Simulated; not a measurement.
# Formation energy of Cd_Si in SiO₂

Cd on a Si site (Cd_Si) in SiO₂ (P3₁21), in a supercell of 72 atoms. The energies are r²SCAN results of an electronic-structure code. Formation energies are given with chemical potentials of the pure elements. For Si that is the Si-rich limit. Other conditions shift all charge states alike, by an amount that depends on the compounds of Cd too. The solid line is the lowest formation energy, dotted lines continue each charge state, and the slope is the charge.

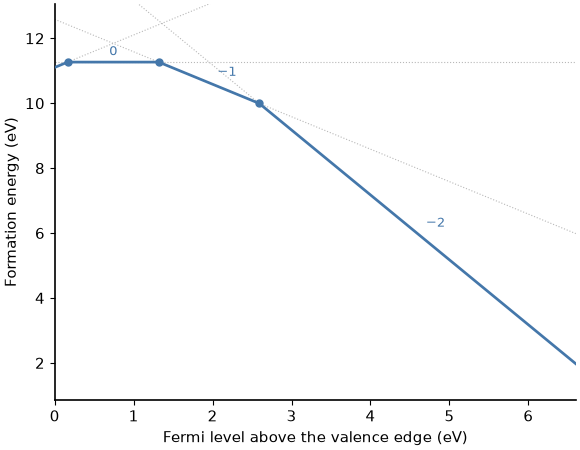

## Exercises

1. Which charge state is the lowest with the Fermi level 4.0 eV above the valence edge, and what does the defect cost there?
2. Where is the level ε(+1/0)?
3. Does it act as a donor or an acceptor when the Fermi level is in the middle of the gap?

## Answers

1. −2, at 7.18 eV.
2. 0.16 eV above the valence edge, which is 6.44 eV below the conduction edge.
3. As an acceptor: it is negatively charged.

Levels within about 0.2 eV of a band edge can't be told from shallow ones in a cell of 72 atoms. Charge states from +1 to −2 were run. The corrections for finite cell size reach 1.14 eV. The gap is 6.60 eV in r²SCAN, as a rule still less than the measured one. The chemical potential of Cd is that of the pure element; where a compound with the host's elements holds it more firmly, the true limit is lower, which raises all these energies alike and leaves the levels alone.

Unless a measurement is named, the values are calculated.

Wall times in the study that this comes from, which may hold more runs than are used here, all on 4 threads of Arm Neoverse V1, shared host:

| run | level | formula | atoms | charge | k-mesh | cutoff | runs | wall time |
| --- | --- | --- | --- | --- | --- | --- | --- | --- |
| relaxation of atoms | r2SCAN | CdSi23O48 | 72 | -2 | 1×1×1 | 500 eV | 1 | 2.8 min |
| relaxation of atoms | r2SCAN, spin-polarised | CdSi23O48 | 72 | -1 | 1×1×1 | 500 eV | 1 | 9.7 min |
| relaxation of atoms | r2SCAN | CdSi23O48 | 72 | 0 | 1×1×1 | 500 eV | 1 | 4.8 min |
| relaxation of atoms | r2SCAN, spin-polarised | CdSi23O48 | 72 | 0 | 1×1×1 | 500 eV | 1 | 20 min |
| relaxation of atoms | r2SCAN, spin-polarised | CdSi23O48 | 72 | +1 | 1×1×1 | 500 eV | 2 | 11 to 17 min each |
| relaxation of atoms and bands | r2SCAN | SiO2 | 9 | 0 | 2×2×2 | 500 eV | 1 | 77 s |
| SCF, from a saved state | r2SCAN | CdSi23O48 | 72 | -2 | 2×2×2 | 500 eV | 1 | 1.7 min |
| SCF, from a saved state | r2SCAN | CdSi23O48 | 72 | 0 | 2×2×2 | 500 eV | 5 | 2.2 to 3.8 min each |
| SCF and fields at the nuclei, from a saved state | r2SCAN, spin-polarised | CdSi23O48 | 72 | -1 | 2×2×2 | 500 eV | 1 | 4.6 min |
| SCF and fields at the nuclei, from a saved state | r2SCAN, spin-polarised | CdSi23O48 | 72 | 0 | 2×2×2 | 500 eV | 1 | 5.8 min |
| SCF and fields at the nuclei, from a saved state | r2SCAN, spin-polarised | CdSi23O48 | 72 | +1 | 2×2×2 | 500 eV | 2 | 5.1 to 5.3 min each |
| SCF and bands | r2SCAN | SiO2 | 9 | 0 | 4×4×4 | 500 eV | 1 | 45 s |
| place-levels (post-processing) | r2SCAN | CdSi23O48 | 72 | 0 | – | – | 1 | 0.69 s |

Each time is that of one step. Some steps read the files of earlier runs, which need not all be listed here.
